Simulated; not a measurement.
# Geometry relaxation of NH$_{3}$

The run: geometry relaxation of NH$_{3}$. Method and program: RKS PBE0-D4/def2-TZVP.

Figures and captions count atoms from 1; the log counts them from 0 in places.

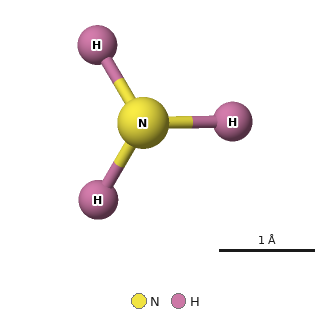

*The starting structure (ball-and-stick view, seen on its broad side).*

Bond lengths as drawn: H–N 1.01 Å.

Input file
```yaml
crystal:
  periodic: [false, false, false]
  atoms:
    - {symbol: N, position_ang: [0.138193, -0.108024, -1.455835]}
    - {symbol: H, position_ang: [-0.797735, -0.294925, -1.794590]}
    - {symbol: H, position_ang: [0.532187, 0.628186, -2.028567]}
    - {symbol: H, position_ang: [0.684854, -0.946122, -1.612004]}
basis:
  gaussian: {orbitals: def2-TZVP}
hamiltonian: {xc: pbe0, dispersion: d4}
relax: {f_tol: 0.005, max_steps: 200}
```

Hardware: 4 threads of Arm Neoverse V1, 23 GiB of memory available, shared host.

Launch command:
```bash
dft run in.yaml --threads 4 --pin off --events-out ev --progress --plain --max-ram 9574MiB
```

Output
```
Functional definition: PBE0
  name "PBE0"
  cite "Adamo & Barone, J. Chem. Phys. 110, 6158 (1999) doi:10.1063/1.478522"
  cite "Perdew, Burke & Ernzerhof, Phys. Rev. Lett. 77, 3865 (1996) doi:10.1103/PhysRevLett.77.3865"
  parent pbe
  parameter a = 0.25
  parameter kappa = 0.804
  parameter beta = 0.06672455060314922
  exchange = (1 - a)*pbe_x(kappa = kappa, mu = beta*pi^2/3) + a*exact_x
  correlation = pbe_c(beta = beta)
287 factors; their error is unknown
mean field evaluation 1: about -1532.4550 eV, gradient 5.4e1 eV
mean field evaluation 2: about -1528.0114 eV, gradient 6.8e1 eV
mean field evaluation 4: about -1537.8005 eV, gradient 1.4e-1 eV
mean field evaluation 8: about -1537.7988 eV, gradient 2.2e-1 eV
mean field -1537.79885152 eV, -56.5130654360 hartree, gradient 5.5e-6 eV, S^2 0.000000; 0 other end points of the search recorded, 0 dependent functions left out
the calculation of the forces begins
reference -1537.79886784 eV, -56.5130660356 hartree; 5, 5 occupied and 44, 44 virtual orbitals, 287 factors
relax step   1: F+E_penalty+E_count = -1537.80796031 eV  Δ(F+E_penalty+E_count) = +0.000e0 eV  max|allowed force component| = 5.267e-2 eV/Å  Δτ_max = 0.0000 Å  (22 SCF iters, accepted)
these checks for a lower state are left out or cut short: starts, cluster_reference, orbital_swaps, neighbouring_geometries, increment
287 factors; their error is unknown
mean field evaluation 16: about -1537.8007 eV, gradient 2.9e-1 eV
mean field -1537.79919329 eV, -56.5130779955 hartree, gradient 8.6e-6 eV, S^2 0.000000; 0 other end points of the search recorded, 0 dependent functions left out
the calculation of the forces begins
reference -1537.79920959 eV, -56.5130785946 hartree; 5, 5 occupied and 44, 44 virtual orbitals, 287 factors
relax step   2: F+E_penalty+E_count = -1537.80830246 eV  Δ(F+E_penalty+E_count) = -3.422e-4 eV  max|allowed force component| = 4.802e-2 eV/Å  Δτ_max = 0.0029 Å  (26 SCF iters, accepted)
these checks for a lower state are left out or cut short: starts, cluster_reference, orbital_swaps, neighbouring_geometries, increment
287 factors; their error is unknown
mean field -1537.79930678 eV, -56.5130821664 hartree, gradient 8.6e-6 eV, S^2 0.000000; 0 other end points of the search recorded, 0 dependent functions left out
the calculation of the forces begins
reference -1537.79932306 eV, -56.5130827648 hartree; 5, 5 occupied and 44, 44 virtual orbitals, 287 factors
relax step   3: F+E_penalty+E_count = -1537.80842003 eV  Δ(F+E_penalty+E_count) = -1.176e-4 eV  max|allowed force component| = 1.666e-2 eV/Å  Δτ_max = 0.0026 Å  (25 SCF iters, accepted)
these checks for a lower state are left out or cut short: starts, cluster_reference, orbital_swaps, neighbouring_geometries, increment
287 factors; their error is unknown
mean field evaluation 32: about -1537.7993 eV, gradient 2.2e-1 eV
mean field -1537.79931162 eV, -56.5130823441 hartree, gradient 8.6e-6 eV, S^2 0.000000; 0 other end points of the search recorded, 0 dependent functions left out
the calculation of the forces begins
reference -1537.79932790 eV, -56.5130829425 hartree; 5, 5 occupied and 44, 44 virtual orbitals, 287 factors
relax step   4: F+E_penalty+E_count = -1537.80842691 eV  Δ(F+E_penalty+E_count) = -6.884e-6 eV  max|allowed force component| = 2.807e-3 eV/Å  Δτ_max = 0.0005 Å  (25 SCF iters, accepted)
```

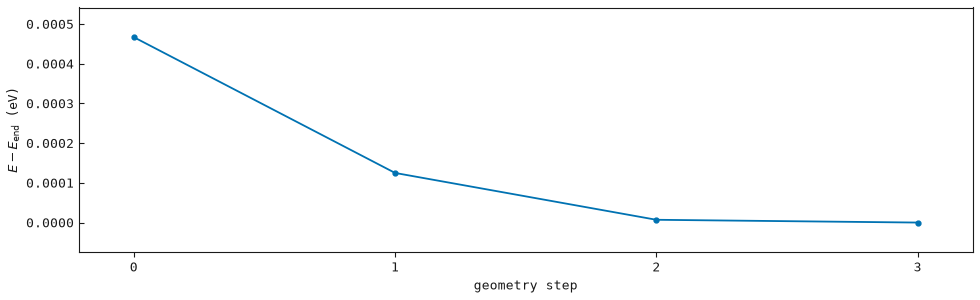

*Progress of the relaxation, step by step (the first geometry is step 0 here and step 1 in the log).*

The energy falls by next to nothing (0.0 eV) in 3 geometry steps. The largest force component goes from 0.053 to 0.0028 eV/Å. The largest moves after the best rigid fit, 0.005 Å, are those of N1 and H3. Largest moves by element: N 0.005 Å, H 0.005 Å. (Atoms are counted from 1 in the order of the input.)

```
287 factors; their error is unknown
mean field -1537.79931162 eV, -56.5130823441 hartree, gradient 8.6e-6 eV, S^2 0.000000; 1 other end points of the search recorded, 0 dependent functions left out
the calculation of the forces begins
reference -1537.79932790 eV, -56.5130829425 hartree; 5, 5 occupied and 44, 44 virtual orbitals, 287 factors
Total energy: -1537.80844319 eV, -56.5134179234 hartree
Atom 0 at     0.137440    -0.108259    -1.450392 Å, force     0.000531     0.002017     0.002807 eV/Å
Atom 1 at    -0.795955    -0.292601    -1.796748 Å, force    -0.001838    -0.001375    -0.000946 eV/Å
Atom 2 at     0.530202     0.623466    -2.029616 Å, force     0.000906     0.001699    -0.001183 eV/Å
Atom 3 at     0.685812    -0.943491    -1.614240 Å, force     0.000401    -0.002341    -0.000679 eV/Å
Dipole moment:     0.002410    -0.090078    -0.340825 e Å
```

Trajectory as extended XYZ (Å, eV, eV/Å), 4 frames, from step=1 to step=4
```
4
Properties=species:S:1:pos:R:3:forces:R:3 step=1 energy=-1537.80796
N     0.1382   -0.1080   -1.4558   -0.0208  -0.0333   0.0527
H    -0.7977   -0.2949   -1.7946    0.0311   0.0358  -0.0172
H     0.5322    0.6282   -2.0286   -0.0193  -0.0472  -0.0159
H     0.6849   -0.9461   -1.6120    0.0091   0.0448  -0.0196
4
Properties=species:S:1:pos:R:3:forces:R:3 step=2 energy=-1537.80830
N     0.1378   -0.1083   -1.4535   -0.0121  -0.0148   0.0480
H    -0.7967   -0.2936   -1.7956    0.0013   0.0130  -0.0142
H     0.5310    0.6256   -2.0289   -0.0005  -0.0066  -0.0209
H     0.6853   -0.9446   -1.6130    0.0114   0.0084  -0.0128
4
Properties=species:S:1:pos:R:3:forces:R:3 step=3 energy=-1537.80842
N     0.1375   -0.1084   -1.4509   -0.0001   0.0043   0.0167
H    -0.7960   -0.2926   -1.7966   -0.0093  -0.0022  -0.0054
H     0.5302    0.6236   -2.0294    0.0039   0.0067  -0.0077
H     0.6858   -0.9435   -1.6141    0.0056  -0.0088  -0.0036
4
Properties=species:S:1:pos:R:3:forces:R:3 step=4 energy=-1537.80843
N     0.1374   -0.1083   -1.4504    0.0005   0.0020   0.0028
H    -0.7960   -0.2926   -1.7967   -0.0018  -0.0014  -0.0009
H     0.5302    0.6235   -2.0296    0.0009   0.0017  -0.0012
H     0.6858   -0.9435   -1.6142    0.0004  -0.0023  -0.0007
```

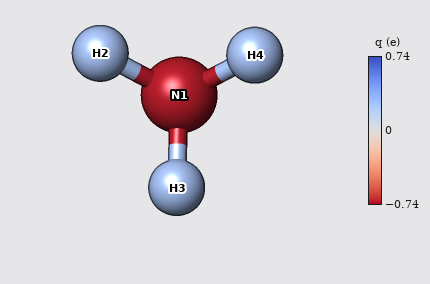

*Mulliken charges, as the colour of each atom (ball-and-stick view, seen on its broad side; atoms are numbered from 1 in the order of the input; Mulliken charges depend strongly on the basis).*

By element: N −0.70 and H +0.23 e.

Key numbers

| quantity | value |
| --- | --- |
| outcome | converged |
| total energy | −1537.8084 eV |
| mean-field energy | −1537.7993 eV |
| dispersion energy | −0.0091 eV |
| SCF solution under orbital rotations | stable |
| largest force (length of the vector) at the end | 0.003 eV/Å |
| dipole moment | 1.69 D |
| wall time | 0.85 s (CPU time 2.5 s) |
| peak memory | 0.45 GiB |
